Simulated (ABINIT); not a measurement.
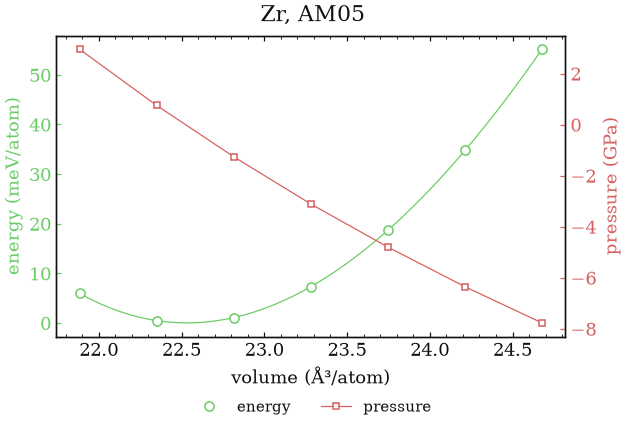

The figure shows the energy and pressure against volume for Zr, space group P6_3/mmc (No. 194).

Structure:
```
CELL_PARAMETERS angstrom
3.23200 0.00000 0.00000
-1.61600 2.79899 0.00000
0.00000 0.00000 5.14700
ATOMIC_POSITIONS crystal
Zr 0.66667 0.33333 0.75000
Zr 0.33333 0.66667 0.25000
```

Calculation (ABINIT 10.8.3): plane-wave DFT, no spin polarisation; energies at scaled volumes of the given cell, shape and fractions fixed, counted from the fit's minimum, third-order Birch-Murnaghan fit. Level: AM05.

- k mesh: 9×9×5
- occupations: Fermi–Dirac
- smearing width: 0.05 eV
- potentials: JTH PAW PBE v2.0
- wave cutoff: 462.6 eV
- program settings: ecut fine grid 925.187 eV

**Give the fitted equation-of-state parameters.**

A third-order Birch–Murnaghan fit gives V0 = 22.53 Å³/atom, B0 = 98.4 GPa and B′ = 3.2.

**Read off the course of the pressure.**

It falls from 2.95 GPa at volume 21.88 Å³/atom to −7.77 GPa at 24.68 Å³/atom, and changes sign near 22.52 Å³/atom.

Note: pressures at fixed basis lie under the slope of the energies; shape and atomic fractions are frozen while scaling, which makes layered, chain and framework solids too stiff.

Run time: the AM05 equation of state behind this (2 atoms in its input) needed 1.7 min on one thread of Arm Neoverse V2. Launch command: `abinit run.abi > log 2>&1`. The host was shared, so the time is rough.
